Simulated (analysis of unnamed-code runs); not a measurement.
# A hopping polaron: hole on F in ScF₃

In ScF₃ (R3̄c) one electron was removed, and the hole traps itself on an F atom with the lattice distorted round it. The picture follows the energy (PBEsol+U, 64 atoms) while all atoms move in a straight line from the structure with the hole on one atom to that with it on another, 3.4 Å away, keeping the lowest state found at each point.

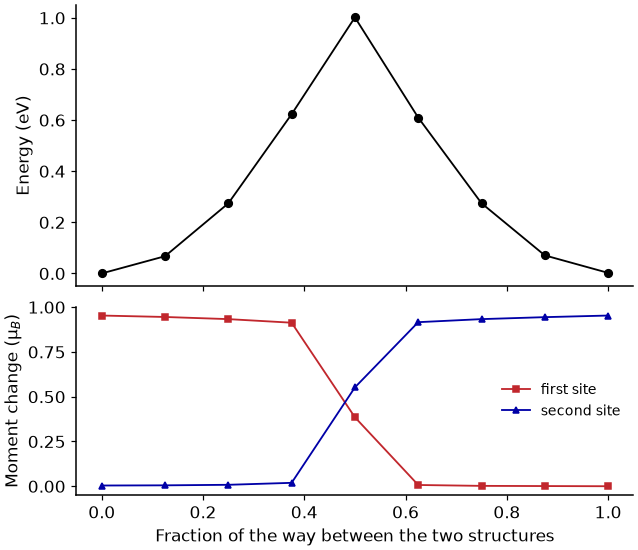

The energy rises to 1.00 eV halfway, and both ends are alike. At the start the hole sits on the first F atom, whose moment differs from that in the host by 0.95 μB; at the end it sits on the second. At the top both atoms share it (0.39 and 0.55 μB). The straight line between the structures isn't the lowest path, and only a few of its points were run, so this is a rough figure for the barrier. Both the trapping and the barrier depend on the U that was chosen. A hole shared by two neighbouring anions wasn't compared. The host's structure is taken as given; whether ScF₃ has it at room conditions isn't tested.

Values given without a source come from calculations.

Measured cost of this study's runs, whether or not they are used above (ScF3, 64 atoms, k-mesh 1×1×1, cutoff 420 eV), all on 4 threads of Arm Neoverse V2, shared host:

| run | level | charge | runs | wall time |
| --- | --- | --- | --- | --- |
| relaxation of atoms | PBEsol+U | 0 | 1 | 1.9 min |
| relaxation of atoms | PBEsol+U, spin-polarised | +1 | 2 | 4.2 to 4.8 min each |
| SCF, from a saved state | PBEsol+U, spin-polarised | +1 | 10 | 36 s to 5.8 min each |
| SCF | PBEsol+U, spin-polarised | +1 | 1 | 71 s |

Each time is that of one step. Some steps read the files of earlier runs, which need not all be listed here.
